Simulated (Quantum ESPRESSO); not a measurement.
# Neighbours in RuSi, shell by shell

RuSi, cubic, space group Pm3̄m (No. 221), with a = 2.890 Å. This is the relaxed structure, by PBEsol with D3(BJ) dispersion in Quantum ESPRESSO.

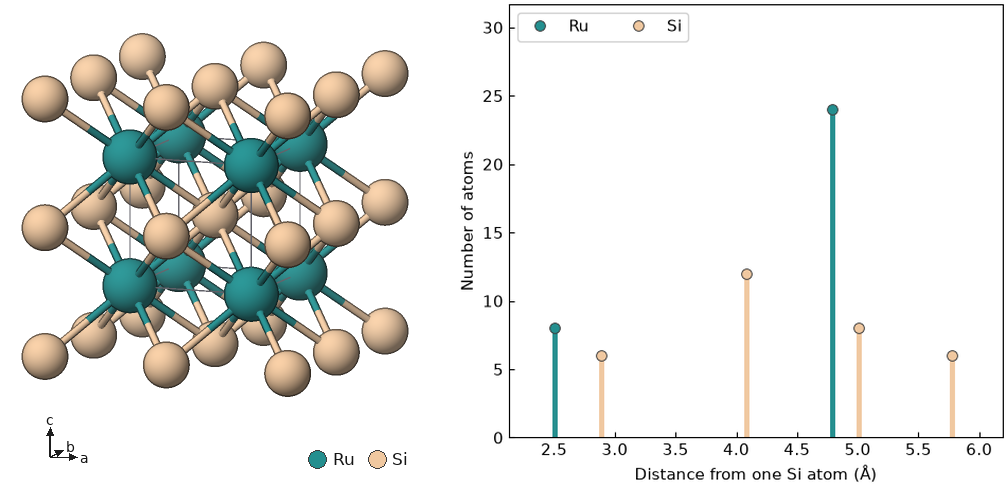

Counting outward from one Si, the atoms come in shells: 8 Ru at 2.50 Å, 6 Si at 2.89 Å, 12 Si at 4.09 Å and 24 Ru at 4.79 Å. These are the distances at which a pair distribution function of the crystal peaks. The nearest other Si atoms lie 2.89 Å away, 1.15 times as far as the first shell.

```
distance (Å)  element  atoms
       2.503       Ru      8
       2.890       Si      6
       4.087       Si     12
       4.792       Ru     24
       5.005       Si      8
       5.779       Si      6
```

The structure is taken as given: this run doesn't tell whether it is the form that the compound takes at room conditions.

Measured cost: 20 s on 4 MPI ranks of Intel Xeon at 2.30GHz, shared host (Quantum ESPRESSO's pw.x, cell relaxation, PBEsol+D3(BJ), SiRu, 2 atoms, k-mesh 10×10×10, cutoff 612.3 eV).

[This study's Quantum ESPRESSO runs used version 7.5.]
